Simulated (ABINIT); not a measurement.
# CsBr: electron bands

CsBr (space group Fm3̄m, No. 225), with a = 7.322 Å. These bands were computed with LDA in ABINIT (a plane-wave cutoff of 490 eV). Dots are the computed points. Zero is the top of the valence band.

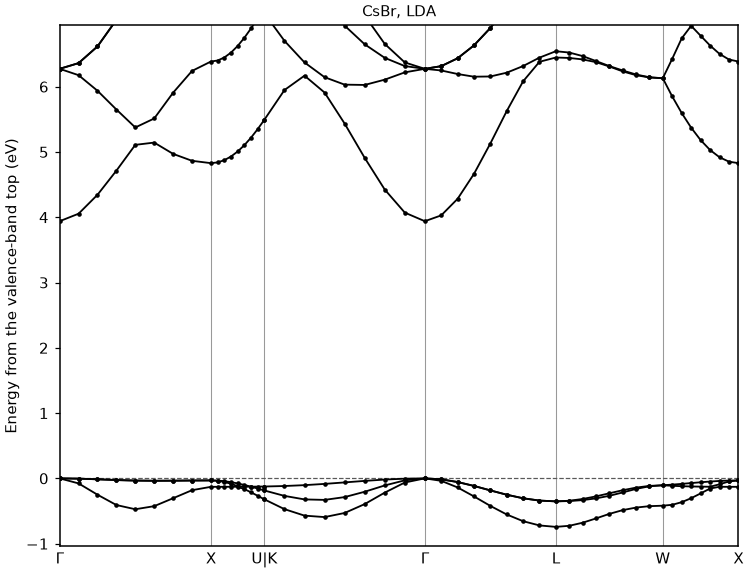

Both band edges lie at Γ on this path. The smallest gap on the path, 3.94 eV, is a vertical one to within 0.01 eV. The uppermost set of filled bands, three in number, spans 0.7 eV on these lines. LDA as a rule gives too small a gap, so the measured one is probably larger. The run leaves out spin–orbit coupling, which splits some of these bands by up to a few tenths of an eV. This is not the usual form of CsBr, which has the space group Pm3̄m.

Measured cost of this study's runs, whether or not they are used above (ABINIT, LDA, CsBr, 2 atoms, cutoff 18 Ha), all on 1 thread of Arm Neoverse V2, shared host:

| run | k-mesh | wall time |
| --- | --- | --- |
| SCF | 6×6×6 | 15 s |
| bands | – | 32 s |

Each time is that of one step. Some steps read the files of earlier runs, which need not all be listed here.
